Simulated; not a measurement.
## Work function of Fe(111): what the settings cost and change

How far do functional and pseudopotentials move the work function of Fe(111), and at what cost?

Program: an electronic-structure code. Level of theory: plane-wave DFT, PBE, built-in PAW, in the first sound run; inputs show where later runs differ. Results are calculated unless marked as measured.

**Measured values to reproduce.**

“Anisotropic work function of elemental crystals” (2019, arxiv:1902.07811) quotes from earlier work for Fe (clean (111) face, a compiled value): work function (clean (111) face, a compiled value) 4.81 eV.

### 1. Set-up

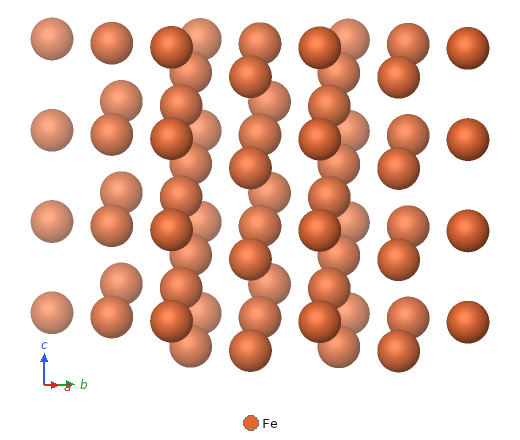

The starting structure, seen from the side, with the c axis up (iron orange). 2×2×1 cells are drawn. Some periodic images of atoms are drawn too.

The cell holds 11 atoms: 11 Fe. Cell: a = 4.059 Å, b = 4.059 Å, c = 26.285 Å, α = 90.0°, β = 90.0°, γ = 60.0°. Vacuum lies along c.

### 2. Run, setting PBE, built-in PAW (420 eV)

A work function rests on the faint tail of the density, so the SCF threshold is tight. PBE on the default files comes first; the next runs keep the geometry and change functional or files, each at the cutoff that its files recommend; a relaxation and, for heavy metals, spin-orbit coupling close the ladder.

The input, input.yaml:

```yaml
crystal:
  lattice:
    - [4.058792924, 0.0, 0.0]
    - [2.029396462, 3.5150177809, 0.0]
    - [0.0, 0.0, 26.2849763629]
  atoms:
    - { symbol: Fe, position: [0.6666666667, 0.6666666667, 0.3424009166], spin: 2.5 }
    - { symbol: Fe, position: [0.0, 0.0, 0.3739207333], spin: 2.5 }
    - { symbol: Fe, position: [0.3333333333, 0.3333333333, 0.40544055], spin: 2.5 }
    - { symbol: Fe, position: [0.6666666667, 0.6666666667, 0.4369603666], spin: 2.5 }
    - { symbol: Fe, position: [0.0, 0.0, 0.4684801833], spin: 2.5 }
    - { symbol: Fe, position: [0.3333333333, 0.3333333333, 0.5], spin: 2.5 }
    - { symbol: Fe, position: [0.6666666667, 0.6666666667, 0.5315198167], spin: 2.5 }
    - { symbol: Fe, position: [0.0, 0.0, 0.5630396334], spin: 2.5 }
    - { symbol: Fe, position: [0.3333333333, 0.3333333333, 0.59455945], spin: 2.5 }
    - { symbol: Fe, position: [0.6666666667, 0.6666666667, 0.6260792667], spin: 2.5 }
    - { symbol: Fe, position: [0.0, 0.0, 0.6575990834], spin: 2.5 }
magnetization:
  spin_polarized: true
kpoints:
  mp_grid: { grid: [12, 12, 1] }
hamiltonian:
  xc: pbe
scf:
  occupations: { method: fermi_dirac, width: 0.1 }
  convergence: { dr2_threshold: 1.0e-09 }
efield:
  axis: 3
  dipole_correction: true
  ramp_position: 0.97
  ramp_width: 0.06
output:
  write_potential: true
  write_density: true
  volumetric_format: npy
  elf: true
```

Command:

```sh
$ dft run input.yaml --threads 4 --pin off --max-ram 6144MiB --backend cpu --events-out ev --progress --plain --runs-dir out
```

Numbers of over 12 decimals in the logs are rounded to 6 here.

Log:

```text
Engine: dft, aarch64-unknown-linux-gnu
Pseudopotentials: kind: paw
Pseudopotential: Fe, paw, valence charge 16, recommended cutoff 420 eV (normal), Fe.paw
Functional definition: PBE
  parameter kappa = 0.804
  parameter beta = 0.066725
  exchange = pbe_x(kappa = kappa, mu = beta*pi^2/3)
  correlation = pbe_c(beta = beta)
Crystal: 11 atoms, lattice volume = 375.001 Å³
Basis set: ecut = 420 eV, 7335 PW (Γ)
Bands: 123, of which v1, the nominal top of the filled ones, is band 88 counted from 1 (87 counted from 0)
Symmetry: 6 space group operations
k-points: 19 of 144 (time reversal used)
Non-local potential: Fe, projectors of the file, l = 0: 3, l = 1: 2, l = 2: 3, l = 3: 1
PAW form: soft (Blöchl's): semilocal exchange-correlation on the pseudo side does not see the compensation charge
PAW one-centre angular grid: Fe, 590 points (default); XC on 64 Gauss nodes
Initial density: superposition of atomic densities (neutral atoms: chi_scale 0, normalization atom)
Starting moments: Σ|m| = 27.5 μB on 11 of 11 sites
Initial wavefunctions: pseudopotential atomic-orbital guess
Functional: x = pbe(κ = 0.804, μ = 0.219515), c = pbe(β = 0.066725)
SCF iter   1: F=—  HF=-49279.385174 eV  |F-HF|=—  |Δ(HF+E_count)|=         —  Δρ=5.18e-2 (↑2.79e-2 ↓5.18e-2)  dr2=3.35e1  dr2_m=3.86e0  M=27.591 μB ∫|m|=27.939 μB  β_m=1.00  ethr=3.10e-3  p=-0.000 e·Å  D=-2.00e-14 V/Å  ΔV_dip=0.00 eV  dr2_dipole=7.95e-10  V_vac-E_F(+/−)=7.46/7.46 eV  ⟨swp⟩=9.4  Hψ=23321  notcnv=0  defer=213
Mixer restart at iter 1: flushing history
efield: sawtooth ramp at fractional position 0.9700 (set: `efield.ramp_position`, or a place that a band, a saddle search or an elastic batch's reference lends), width 0.0600; the density the first Hamiltonian is built on has a dipole p = -0.000 e·Å; the dipole correction subtracts the counter field D = -2.00e-14 V/Å, which shifts the + side's vacuum level by +0.00 eV against the − side's; the planar-averaged density in the ramp window peaks in size at 7.7e-6 e/Å³
preconditioner: auto → LDOS  [metal: Δε(μ)=0.001 eV  Ē_g=6.593 eV  σ=0.100 eV  W_gap=0.00  n_scr=98 (ndim 8)  ℏωp=18.0 eV  f_vac=0.577  D(μ)=12.57/eV (n_scr^D=110)]
spin=Collinear: LDOS preconditioning applied to the charge; magnetization (m = ρ↑ − ρ↓) channel mixes plain (no charge-response kernel on spin).
SCF iter   2: F=—  HF=-49274.804366 eV  |F-HF|=—  |Δ(HF+E_count)|=    4.58e0  Δρ=1.99e-2 (↑1.99e-2 ↓1.12e-2)  dr2=4.84e0  dr2_m=5.91e-1  M=28.261 μB ∫|m|=29.212 μB  β_m=0.33  ethr=3.10e-3  p=-0.000 e·Å  D=-9.80e-7 V/Å  ΔV_dip=0.00 eV  dr2_dipole=1.14e-9  V_vac-E_F(+/−)=5.51/5.51 eV  ⟨swp⟩=3.2  Hψ=8940  notcnv=0  defer=412
density mixer auto → msr1: a metal under ldos (density of states about μ 2.66 of a free-electron gas's, 98 screened modes)
SCF iter   3: F=—  HF=-49277.399621 eV  |F-HF|=—  |Δ(HF+E_count)|=    2.60e0  Δρ=1.19e-2 (↑1.19e-2 ↓8.95e-3)  dr2=4.28e-1  dr2_m=3.21e-1  M=27.774 μB ∫|m|=28.875 μB  β_m=0.45  ethr=2.75e-3  p=-0.000 e·Å  D=-5.57e-7 V/Å  ΔV_dip=0.00 eV  dr2_dipole=1.33e-9  V_vac-E_F(+/−)=4.62/4.62 eV  ⟨swp⟩=2.4  Hψ=6159  notcnv=0  defer=405
SCF iter   4: F=—  HF=-49279.597584 eV  |F-HF|=—  |Δ(HF+E_count)|=    2.20e0  Δρ=7.76e-3 (↑7.76e-3 ↓6.70e-3)  dr2=1.47e-1  dr2_m=1.56e-1  M=27.842 μB ∫|m|=29.009 μB  β_m=0.53  ethr=2.43e-4  p=-0.000 e·Å  D=-1.83e-6 V/Å  ΔV_dip=0.00 eV  dr2_dipole=2.79e-9  V_vac-E_F(+/−)=4.13/4.13 eV  ⟨swp⟩=2.7  Hψ=8890  notcnv=0  defer=408
SCF iter   5: F=—  HF=-49280.300594 eV  |F-HF|=—  |Δ(HF+E_count)|=   7.03e-1  Δρ=5.04e-3 (↑5.04e-3 ↓2.43e-3)  dr2=3.60e-2  dr2_m=4.43e-2  M=27.997 μB ∫|m|=29.167 μB  β_m=0.77  ethr=8.33e-5  p=-0.000 e·Å  D=-9.85e-7 V/Å  ΔV_dip=0.00 eV  dr2_dipole=3.07e-10  V_vac-E_F(+/−)=4.06/4.06 eV  ⟨swp⟩=2.6  Hψ=9486  notcnv=0  defer=402
SCF iter   6: F=—  HF=-49280.402663 eV  |F-HF|=—  |Δ(HF+E_count)|=   1.02e-1  Δρ=1.92e-3 (↑1.92e-3 ↓1.07e-3)  dr2=1.33e-2  dr2_m=4.93e-3  M=27.979 μB ∫|m|=29.215 μB  β_m=0.70  ethr=2.05e-5  p=-0.000 e·Å  D=-6.64e-7 V/Å  ΔV_dip=0.00 eV  dr2_dipole=1.18e-9  V_vac-E_F(+/−)=3.90/3.90 eV  ⟨swp⟩=3.0  Hψ=10561  notcnv=0  defer=400
SCF iter   7: F=—  HF=-49280.400168 eV  |F-HF|=—  |Δ(HF+E_count)|=   2.49e-3  Δρ=7.32e-4 (↑7.32e-4 ↓5.20e-4)  dr2=1.70e-3  dr2_m=9.29e-4  M=27.989 μB ∫|m|=29.240 μB  β_m=0.68  ethr=7.58e-6  p=-0.000 e·Å  D=-1.69e-7 V/Å  ΔV_dip=0.00 eV  dr2_dipole=1.79e-10  V_vac-E_F(+/−)=3.87/3.87 eV  ⟨swp⟩=2.4  Hψ=8389  notcnv=0  defer=400
SCF iter   8: F=—  HF=-49280.399470 eV  |F-HF|=—  |Δ(HF+E_count)|=   6.98e-4  Δρ=3.52e-4 (↑3.52e-4 ↓1.32e-4)  dr2=4.48e-4  dr2_m=1.00e-4  M=27.994 μB ∫|m|=29.257 μB  β_m=0.68  ethr=9.67e-7  p=0.000 e·Å  D=5.83e-8 V/Å  ΔV_dip=-0.00 eV  dr2_dipole=3.51e-11  V_vac-E_F(+/−)=3.86/3.86 eV  ⟨swp⟩=2.2  Hψ=8205  notcnv=0  defer=400
SCF iter   9: F=—  HF=-49280.399731 eV  |F-HF|=—  |Δ(HF+E_count)|=   2.61e-4  Δρ=1.61e-4 (↑1.61e-4 ↓5.73e-5)  dr2=9.20e-5  dr2_m=2.41e-5  M=28.001 μB ∫|m|=29.264 μB  β_m=0.70  ethr=2.55e-7  p=0.000 e·Å  D=2.03e-7 V/Å  ΔV_dip=-0.00 eV  dr2_dipole=2.34e-11  V_vac-E_F(+/−)=3.87/3.87 eV  ⟨swp⟩=2.6  Hψ=7869  notcnv=0  defer=400
SCF iter  10: F=—  HF=-49280.399745 eV  |F-HF|=—  |Δ(HF+E_count)|=   1.30e-5  Δρ=6.60e-5 (↑6.60e-5 ↓4.28e-5)  dr2=3.03e-5  dr2_m=1.08e-6  M=27.994 μB ∫|m|=29.258 μB  β_m=0.68  ethr=5.23e-8  p=0.000 e·Å  D=4.69e-8 V/Å  ΔV_dip=-0.00 eV  dr2_dipole=2.00e-11  V_vac-E_F(+/−)=3.87/3.87 eV  ⟨swp⟩=3.6  Hψ=9858  notcnv=0  defer=400
SCF iter  11: F=—  HF=-49280.399752 eV  |F-HF|=—  |Δ(HF+E_count)|=   7.39e-6  Δρ=1.45e-5 (↑1.45e-5 ↓1.21e-5)  dr2=1.19e-6  dr2_m=4.58e-7  M=27.997 μB ∫|m|=29.261 μB  β_m=0.81  ethr=1.72e-8  p=0.000 e·Å  D=7.30e-8 V/Å  ΔV_dip=-0.00 eV  dr2_dipole=5.61e-13  V_vac-E_F(+/−)=3.87/3.87 eV  ⟨swp⟩=2.0  Hψ=6362  notcnv=0  defer=400
SCF iter  12: F=—  HF=-49280.399753 eV  |F-HF|=—  |Δ(HF+E_count)|=   1.39e-6  Δρ=1.17e-5 (↑1.17e-5 ↓6.71e-6)  dr2=8.14e-7  dr2_m=8.23e-8  M=27.998 μB ∫|m|=29.262 μB  β_m=0.76  ethr=6.76e-10  p=-0.000 e·Å  D=-2.70e-9 V/Å  ΔV_dip=0.00 eV  dr2_dipole=8.49e-12  V_vac-E_F(+/−)=3.87/3.87 eV  ⟨swp⟩=2.6  Hψ=7267  notcnv=0  defer=400
SCF iter  13: F=—  HF=-49280.399753 eV  |F-HF|=—  |Δ(HF+E_count)|=   4.74e-8  Δρ=2.08e-6 (↑2.08e-6 ↓1.91e-6)  dr2=4.57e-8  dr2_m=7.75e-9  M=27.998 μB ∫|m|=29.262 μB  β_m=0.80  ethr=4.62e-10  p=0.000 e·Å  D=4.07e-8 V/Å  ΔV_dip=-0.00 eV  dr2_dipole=9.97e-12  V_vac-E_F(+/−)=3.87/3.87 eV  ⟨swp⟩=2.0  Hψ=6447  notcnv=0  defer=400
SCF iter  14: F=—  HF=-49280.399753 eV  |F-HF|=—  |Δ(HF+E_count)|=   4.38e-8  Δρ=1.76e-6 (↑1.76e-6 ↓1.52e-6)  dr2=1.81e-8  dr2_m=4.01e-9  M=27.998 μB ∫|m|=29.262 μB  β_m=0.83  ethr=2.59e-11  p=-0.000 e·Å  D=-3.62e-8 V/Å  ΔV_dip=0.00 eV  dr2_dipole=1.86e-11  V_vac-E_F(+/−)=3.87/3.87 eV  ⟨swp⟩=2.4  Hψ=8524  notcnv=0  defer=400
SCF iter  15: F=—  HF=-49280.399753 eV  |F-HF|=—  |Δ(HF+E_count)|=  9.97e-10  Δρ=6.32e-7 (↑6.32e-7 ↓4.63e-7)  dr2=1.94e-9  dr2_m=6.85e-10  M=27.998 μB ∫|m|=29.262 μB  β_m=0.92  ethr=1.03e-11  p=0.000 e·Å  D=4.69e-8 V/Å  ΔV_dip=-0.00 eV  dr2_dipole=7.75e-11  V_vac-E_F(+/−)=3.87/3.87 eV  ⟨swp⟩=2.5  Hψ=8400  notcnv=0  defer=400
SCF iter  16: F=—  HF=-49280.399753 eV  |F-HF|=—  |Δ(HF+E_count)|=   5.34e-9  Δρ=8.90e-7 (↑8.90e-7 ↓3.52e-7)  dr2=4.74e-9  dr2_m=4.12e-10  M=27.998 μB ∫|m|=29.262 μB  β_m=0.68  ethr=1.10e-12  p=-0.000 e·Å  D=-1.34e-7 V/Å  ΔV_dip=0.00 eV  dr2_dipole=4.52e-10  V_vac-E_F(+/−)=3.87/3.87 eV  ⟨swp⟩=2.9  Hψ=10139  notcnv=0  defer=400
SCF iter  17: F=—  HF=-49280.399753 eV  |F-HF|=—  |Δ(HF+E_count)|=   4.69e-9  Δρ=2.91e-7 (↑2.91e-7 ↓1.74e-7)  dr2=5.53e-10  dr2_m=5.79e-11  M=27.998 μB ∫|m|=29.262 μB  β_m=0.56  ethr=1.10e-12  p=0.000 e·Å  D=1.39e-8 V/Å  ΔV_dip=-0.00 eV  dr2_dipole=2.21e-11  V_vac-E_F(+/−)=3.87/3.87 eV  ⟨swp⟩=2.4  Hψ=8913  notcnv=0  defer=400
SCF iter  18: F=-49280.399753 eV  HF=-49280.399753 eV  |F-HF|=5.68e-10  |Δ(HF+E_count)|=  2.91e-11  Δρ=1.58e-7 (↑1.31e-7 ↓1.58e-7)  dr2=3.16e-10  dr2_m=2.39e-11  M=27.998 μB ∫|m|=29.262 μB  ethr=1.00e-12  p=-0.000 e·Å  D=-2.06e-9 V/Å  ΔV_dip=0.00 eV  dr2_dipole=1.01e-12  V_vac-E_F(+/−)=3.87/3.87 eV  ⟨swp⟩=12.4  Hψ=21542  notcnv=0
SCF 1 converged in 18 iterations: F = -49280.399753 eV  dr2 = 3.16e-10
  greatest PAW one-centre occupation: 1.003 electrons in one spin orbital (limit 2), on the Fe atom at site 10 (counted from 0), in its partial waves of l = 1
WARN: The output density's exchange-correlation potential varies sharply where the density is thin. Do not read a vacuum level from v_tot or v_xc, or from such a field of the output density. On a cell that repeats whose density bears no net charge and no dipole along the vacuum's axis use v_es (v_loc + v_h of the components); under efield.dipole_correction with no amplitude use v_es + v_field, which holds any externa [...]
SCF converged after 18 iterations
Magnetization: 27.9982 μB (101.9991 up, 74.0009 down)
Absolute magnetization: 29.2630 μB (∫|ρ↑−ρ↓|, with the PAW one-centre terms)
Spin contamination: 0.4973 ħ² per cell (⟨S²⟩ above its minimum at these occupations)
Per-site moments (μB) at R_I (Å): [(2.910669, 1.025266), (2.485711, 1.025266), (2.580713, 1.025266), (2.414717, 1.025266), (2.380711, 1.025266), (2.354613, 1.025266), (2.380711, 1.025266), (2.414717, 1.025266), (2.580713, 1.025266), (2.485711, 1.025266), (2.910669, 1.025266)]
Free energy (F): -49280.399753 eV
Harris-Foulkes:  -49280.399753 eV  (|F-HF|=5.68e-10)
Internal energy: -49279.990487 eV  (E = F + TS)
E sigma→0 (E₀):  -49280.195120 eV
Entropy (-TS):   -0.409267 eV (-37.206 meV/atom)
Fermi energy:    3.696091 eV
Dipole field:    D = -0.000001 V/Å  (p = -0.000002 e·Å, saw-weighted, corrected)
Work function:   Φ+ = 3.8711 eV   Φ− = 3.8711 eV
Levels:          The Fermi level and band energies are counted from a zero that moves with the ramp; work functions are not
--- Per-component energies (eV) ---
  E_band       = -4918.701383
  E_kinetic    = 3831.663406
  E_local      = -390793.403879  (includes V_loc(G=0)·N_el)
  E_nonlocal   = 2434.264846
  E_hartree    = 192288.694982
  E_xc         = -1281.902730
  E_vxc        = -1649.504899  (∫ρ·V_xc dr)
  E_paw        = -15048.490466  (= ΣΔE_a)
  E_vpaw       = -3319.126276  (= ΣTr[D̂ρ^β])
  E_aug_tail   = 0.008860  (compensation charges beyond the density's cutoff)
  E_efield     = 0.000000  (sawtooth field / dipole correction)
  E_vefield    = 0.000000  (∫n·V_field dr)
  E_ewald      = 159289.174496
  E_smearing   = -0.409267  (= −TS)
  E_closure    = 0.000000  (closes the sum)
  Σ components = -49280.399753   (vs F -49280.399753, Δ=0.00e0)
--- Band table (eV; the first three rows and the last of 38) ---
  k-point 0 ↑: bands = [... 84 lower, 2.5053, 2.5481, 2.5481, 2.6187, 2.6187, 2.7381, 2.7381, 2.7935, ... 31 higher]
  k-point 1 ↑: bands = [... 84 lower, 2.4780, 2.5283, 2.5581, 2.6274, 2.6569, 2.7313, 2.7468, 2.7888, ... 31 higher]
  k-point 2 ↑: bands = [... 84 lower, 2.4560, 2.4592, 2.5646, 2.6240, 2.6633, 2.7006, 2.7274, 2.7287, ... 31 higher]
  k-point 18 ↓: bands = [... 84 lower, 4.9330, 4.9330, 4.9455, 5.0177, 5.0177, 5.1980, 5.2289, 5.2289, ... 31 higher]
```

Wall time 5 min (4 threads of Arm Neoverse N1, shared host); peak memory 2.3 GiB; 17 min of CPU time.

This step gave:

- energy at zero smearing: -49280.1951 eV
- total moment: 28.00 μB
- work function, upper face: 3.871 eV

Running mean over 0.8285 Å of the planar mean; the ramp of the sawtooth is left out. Electron's electrostatic potential energy less the Fermi level against z:

| z (Å) | electron's electrostatic potential energy less the Fermi level (eV) |
| --- | --- |
| 4 | 3.87 |
| 5 | 3.87 |
| 6 | 3.85 |
| 7 | 3.67 |
| 8 | 1.65 |
| 9 | -7.05 |
| 10 | -9.45 |
| 11 | -9.48 |
| 12 | -9.43 |
| 13 | -9.41 |
| 14 | -9.42 |
| 15 | -9.47 |
| 16 | -9.47 |
| 17 | -8.60 |
| 18 | -0.454 |
| 19 | 3.49 |
| 20 | 3.83 |
| 21 | 3.87 |
| 22 | 3.87 |
| 23 | 3.87 |

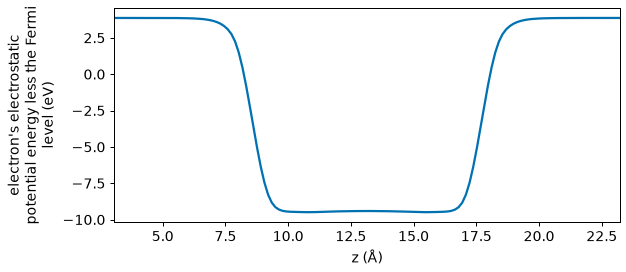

Electron's electrostatic potential energy less the Fermi level, plotted against z.

Site moment by atom:

| atom | site moment (μB) |
| --- | --- |
| Fe1 | 2.91 |
| Fe2 | 2.49 |
| Fe3 | 2.58 |
| Fe4 | 2.41 |
| Fe5 | 2.38 |
| Fe6 | 2.35 |
| Fe7 | 2.38 |
| Fe8 | 2.41 |
| Fe9 | 2.58 |
| Fe10 | 2.49 |
| Fe11 | 2.91 |

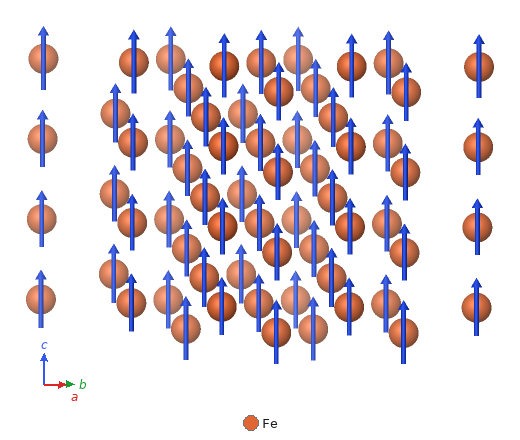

Site moment as arrows, the longest 2.91 μB. Up and down stand for the sign. Arrows give size and sign along the axis of quantisation, drawn up and down the page. 2×2×1 cells are drawn. Some periodic images of atoms are drawn too.

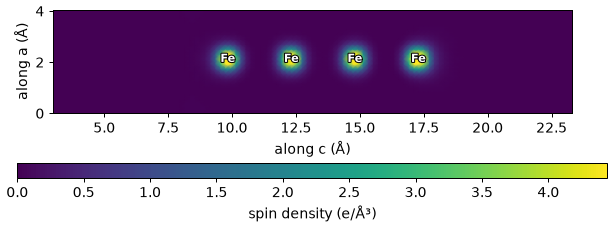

Spin density in the ca plane at fractional y = 0.000, with atoms of Fe within 0.2 Å of it. The map starts off the cell's origin, so that atoms lie inside it. The far vacuum is left out of the map.

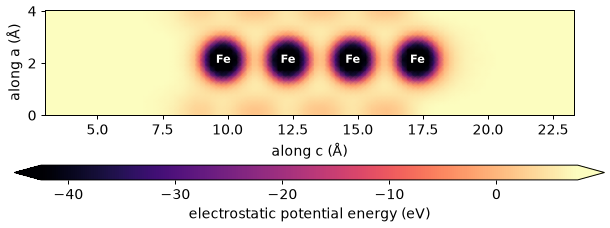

Electrostatic potential energy in the ca plane at fractional y = 0.000, with atoms of Fe within 0.2 Å of it. With pseudopotentials it is smooth inside the atoms' cores, unlike the true potential. The map starts off the cell's origin, so that atoms lie inside it. The far vacuum is left out of the map.

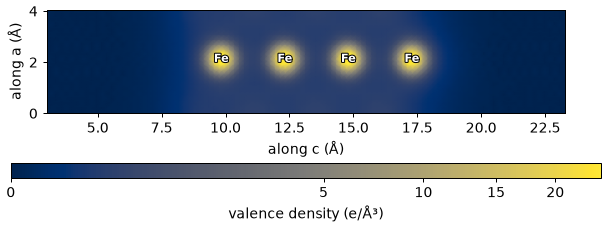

Valence density in the ca plane at fractional y = 0.000, with atoms of Fe within 0.2 Å of it. It is the smooth field of the valence electrons, not physical close to the nuclei. The map starts off the cell's origin, so that atoms lie inside it. The colour scale is stretched toward low values. The far vacuum is left out of the map.

The work function is 3.871 eV.

### 3. Slab

This step: plane-wave DFT, LDA, built-in PAW.

Changes to input.yaml since step 2:

```diff
@@ -22,3 +22,3 @@
 hamiltonian:
-  xc: pbe
+  xc: lda
 scf:
@@ -35,2 +35 @@
   volumetric_format: npy
-  elf: true
```

Log:

```text
[...]
Crystal: 11 atoms, lattice volume = 375.001 Å³
Basis set: ecut = 420 eV, 7335 PW (Γ)
Bands: 123, of which v1, the nominal top of the filled ones, is band 88 counted from 1 (87 counted from 0)
Symmetry: 6 space group operations
k-points: 19 of 144 (time reversal used)
[...]
k-point 1 ↑: bands = [... 84 lower, 2.2398, 2.2987, 2.3285, 2.3873, 2.4168, 2.4959, 2.5108, 2.5350, ... 31 higher]
  k-point 2 ↑: bands = [... 84 lower, 2.2081, 2.2244, 2.3296, 2.3652, 2.3855, 2.4251, 2.4859, 2.4863, ... 31 higher]
  k-point 18 ↓: bands = [... 84 lower, 4.3727, 4.3848, 4.3848, 4.4730, 4.4730, 4.6086, 4.7316, 4.7316, ... 31 higher]
[key lines of the parts left out:]
SCF converged after 17 iterations
Magnetization: 27.3153 μB (101.6576 up, 74.3424 down)
Free energy (F): -48611.951554 eV
Fermi energy:    3.328684 eV
Dipole field:    D = -0.000000 V/Å  (p = -0.000001 e·Å, saw-weighted, corrected)
Work function:   Φ+ = 4.2217 eV   Φ− = 4.2217 eV
```

Run time: 6 min. Hardware: 4 threads; peak memory 2.3 GiB; 18 min of CPU time.

The work function is 4.222 eV, +0.351 eV from the run “PBE, built-in PAW (420 eV)”, at 1.0 times its CPU time.

### 4. Run

This step: plane-wave DFT, PBEsol, built-in PAW.

Changes to input.yaml since step 3:

```diff
@@ -22,3 +22,3 @@
 hamiltonian:
-  xc: lda
+  xc: pbesol
 scf:
```

Log:

```text
[...]
Crystal: 11 atoms, lattice volume = 375.001 Å³
Basis set: ecut = 420 eV, 7335 PW (Γ)
Bands: 123, of which v1, the nominal top of the filled ones, is band 88 counted from 1 (87 counted from 0)
Symmetry: 6 space group operations
k-points: 19 of 144 (time reversal used)
[...]
k-point 1 ↑: bands = [... 84 lower, 2.3935, 2.4444, 2.4741, 2.5438, 2.5734, 2.6457, 2.6605, 2.7025, ... 31 higher]
  k-point 2 ↑: bands = [... 84 lower, 2.3675, 2.3718, 2.4769, 2.5393, 2.5555, 2.6033, 2.6395, 2.6429, ... 31 higher]
  k-point 18 ↓: bands = [... 84 lower, 4.7859, 4.7895, 4.7895, 4.8790, 4.8790, 5.0355, 5.0998, 5.0998, ... 31 higher]
[key lines of the parts left out:]
SCF converged after 17 iterations
Magnetization: 28.0256 μB (102.0128 up, 73.9872 down)
Free energy (F): -48931.140787 eV
Fermi energy:    3.583450 eV
Dipole field:    D = 0.000000 V/Å  (p = 0.000001 e·Å, saw-weighted, corrected)
Work function:   Φ+ = 3.9581 eV   Φ− = 3.9581 eV
```

Wall time 4.8 min (4 threads); peak memory 2.3 GiB; 16 min of CPU time.

The work function is 3.958 eV, +0.087 eV from the run “PBE, built-in PAW (420 eV)”, at 0.94 times its CPU time.

(Part 1 of 2 ends here.)

[Logs are printed without paths, hosts, clocks, repeated set-up lines and the standing remarks that a program may print on its own settings, such as how far it seeks lower states.]

[Hosts, paths, dates, database ids (printed as entryN), source tags and the programs' standing remarks are cut or masked in the printed files.]

[Maps of the electrostatic potential energy from the program leave out the sawtooth potential of an applied field or a dipole correction, so their vacuum need not be flat; planar profiles and work functions include it.]
